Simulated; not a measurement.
# Bands of HgSe along high-symmetry lines, by element

HgSe in the cubic space group F4̄3m, a = 6.260 Å. A PBE calculation with spin–orbit coupling by the program (a plane-wave cutoff of 420 eV and 12 × 12 × 12 k-points). The size of the dots shows how much of each state lies on each element, as shares of the weight projected on atoms.

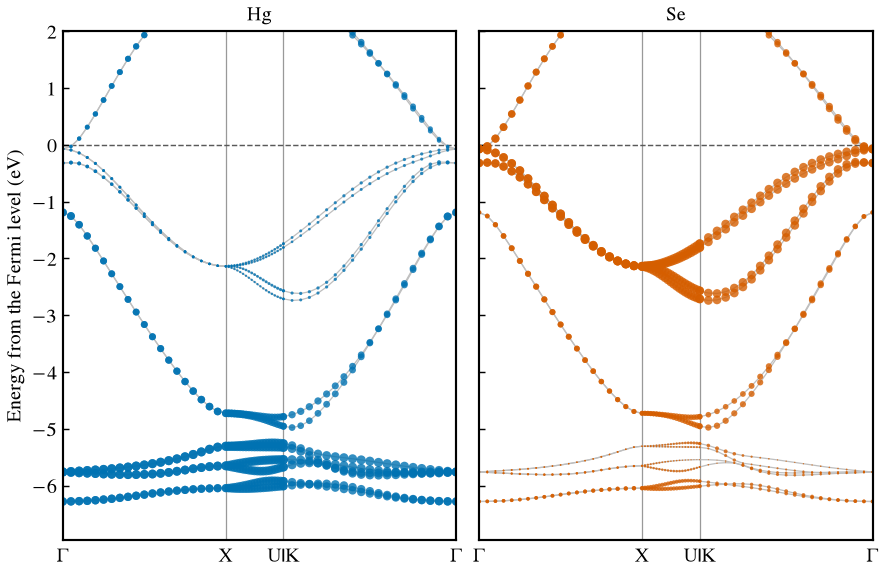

Within 0.3 eV of the Fermi level the states on these lines have 86 % of their weight on Se and 14 % on Hg.

Measured cost: 18 s on 4 threads of AMD EPYC 7R43 (Zen 3), shared host (SCF and bands, PBE, spin-orbit, HgSe, 2 atoms, k-mesh 12×12×12, cutoff 420 eV).
